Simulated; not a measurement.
# HfSi₂: a superstructure and its bands

HfSi₂, orthorhombic, space group Cmcm (No. 63); a = 3.672 Å, b = 14.570 Å and c = 3.641 Å. The primitive cell is three times as large as that of a simpler lattice with two atoms a cell, if the elements that take turns on its sites are counted as one. Each dot is a state; its area is the share of a small-cell state that it holds at that k. Taken from a PBE calculation by the program (a plane-wave cutoff of 420 eV and 10 × 10 × 10 k-points). Zero is the Fermi level. Labels are those of the small cell's zone, taken as ideal.

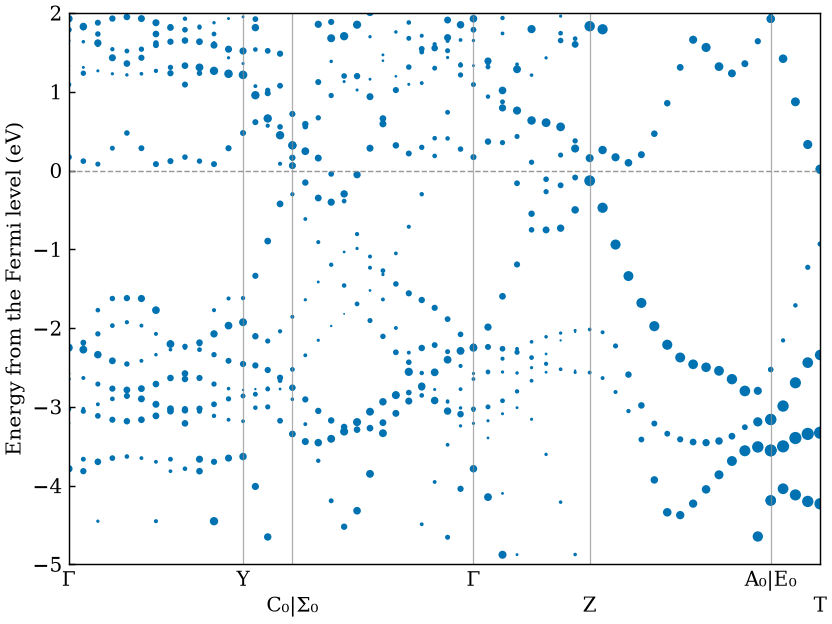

Between −5.0 eV and the Fermi level, 31 % of the weight lies in levels that hold at least 0.8 of a state (levels at one energy counted together), and 47 % in levels under half. Parts of the simple lattice's bands survive, others are split by the order. Deeper bands aren't counted, and may be mixed less or more.

The run has no spin–orbit coupling, which matters for Hf.

Run time: 67 s on 2 threads of Arm Neoverse V1, shared host (SCF, states at listed k-points, bands and DOS, PBE, HfSi2, 6 atoms, k-mesh 10×10×10, cutoff 420 eV, dense mesh 14×14×14).
